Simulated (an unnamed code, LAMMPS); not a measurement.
**What do other settings change for liquid mixture of formic acid and dimethyl sulfoxide at 300 K (180 atoms)?**

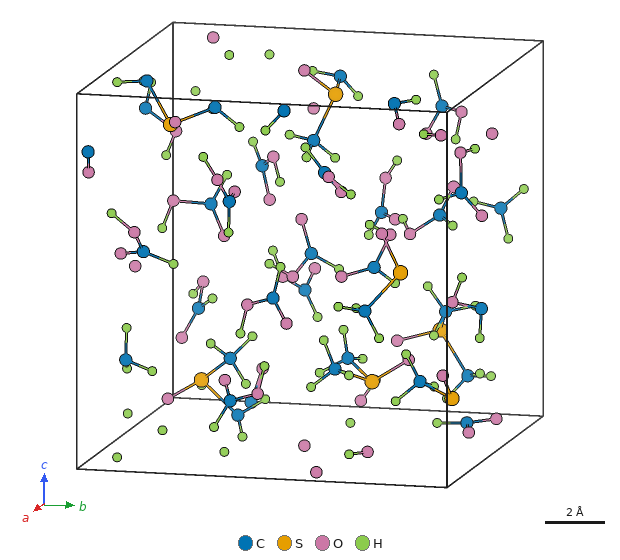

The cell (carbon blue, sulfur orange, oxygen pink, hydrogen green). Bonds to atoms that aren't drawn are left out. Some periodic images of atoms are drawn too.

Density of this cell: 1.18 g/cm³. The cell holds 180 atoms: 36 C, 7 S, 51 O and 86 H. Its edges and angles: a = 13.014 Å, b = 13.014 Å, c = 13.014 Å, α = 90.0°, β = 90.0°, γ = 90.0°. 22 formic acid, 7 dimethyl sulfoxide placed at random, at 1.18 g/cm³; overlaps pushed apart, then 10 ps at 450 K with MMFF94 bonds, angles, torsions, charges and radii (Halgren, J. Comput. Chem. 17, 490 (1996)) in harmonic and 12-6 forms. Snapshot after 20 ps at 300 K and fixed volume.

Geometry: as in the input.

Reference run: Kohn-Sham DFT, PBE+D4, PAW (set soft_2), plane waves (unnamed code), cutoff 420 eV, Γ point, gaussian smearing of 0.025 eV.

| Quantity | Value |
| --- | --- |
| r.m.s. force component | 0.8493 eV/Å |
| pressure | 0.7055 GPa |
| gap (highest filled to lowest empty level) | 2.937 eV |
| SCF cycles | 11 |
| time | 18 s on 8 threads of Intel Xeon 6975P-C (Granite Rapids), shared host |

**Question.** The same geometry is run again with each of these changes. How far do the results move, and how long does each run take?
- r2SCAN+rVV10 (500 eV)
- k-mesh 2×2×2
- cutoff 300 eV
- functional r2SCAN+D4 (500 eV)
- support functions low
- norm-conserving potentials (1240 eV)

Each row is set against the plane-wave reference (Kohn-Sham DFT, PBE+D4, PAW (set soft_2), plane waves; r.m.s. force component 0.849 eV/Å). Energies are set beside the reference only for runs with its functional, potentials and electron count. The program adds a Pulay correction for the finite basis to its stress, so pressure follows the cutoff otherwise than in a code without one. Times are for 8 threads of Intel Xeon 6975P-C (Granite Rapids), shared host. The reference's time includes ELF and grids, which some other runs skip.

```csv
run,"Δ force, r.m.s. (meV/Å)",share of r.m.s. force (%),Δ energy (meV/atom),Δ pressure (GPa),Δ gap (eV),cycles,time,host memory (GiB)
reference,-,-,-,-,-,11,18 s,3.2
r2SCAN+rVV10 (500 eV),228,26.9,-,-1.99,0.453,11,1.7 min,7.9
k-mesh 2×2×2,0.285,0.0335,-0.0964,-2.0e-4,-8.0e-4,11,2.1 min,13
cutoff 300 eV,109,12.8,185,0.466,0.0067,11,11 s,2.1
functional r2SCAN+D4 (500 eV),247,29.1,-,-1.99,0.456,11,33 s,6.2
support functions low,8.13,0.958,-4.90,-0.044,0.0015,13,73 s,3.9
norm-conserving potentials (1240 eV),16.9,1.99,-,-0.0923,-0.0191,14,72 s,12
```

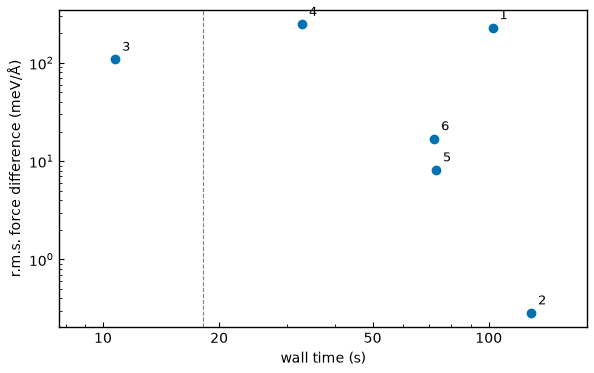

Force difference from the reference against wall time; the dashed line marks the reference's time. Points: 1 r2SCAN+rVV10 (500 eV); 2 k-mesh 2×2×2; 3 cutoff 300 eV; 4 functional r2SCAN+D4 (500 eV); 5 support functions low; 6 norm-conserving potentials (1240 eV).

Among the changes of functional, dispersion, potentials or spin set against this reference, functional r2SCAN+D4 (500 eV) moves the forces most, by 247 meV/Å r.m.s. (29 %). Among numerical settings the force difference runs from 0.28 meV/Å (k-mesh 2×2×2) to 109 meV/Å (cutoff 300 eV). At 180 atoms the run with support functions low takes roughly 4.0 times the time of plane waves (whose run also made extra analyses, so the like-for-like ratio is larger), in 13 SCF cycles against 11. Differences between support functions and plane waves include what basis error the plane-wave run still has. 

[Logs are printed without paths, hosts, clocks, repeated set-up lines and the standing remarks that a program may print on its own settings, such as how far it seeks lower states.]

[Hosts, paths, dates, database ids (printed as entryN), source tags and the programs' standing remarks are cut or masked in the printed files.]

[The MMFF94 radii named for the starting cell were scaled by 0.96; in molecules described by MMFF94, hydrogen bound to N, O or S took a small fixed 12-6 site in their place.]
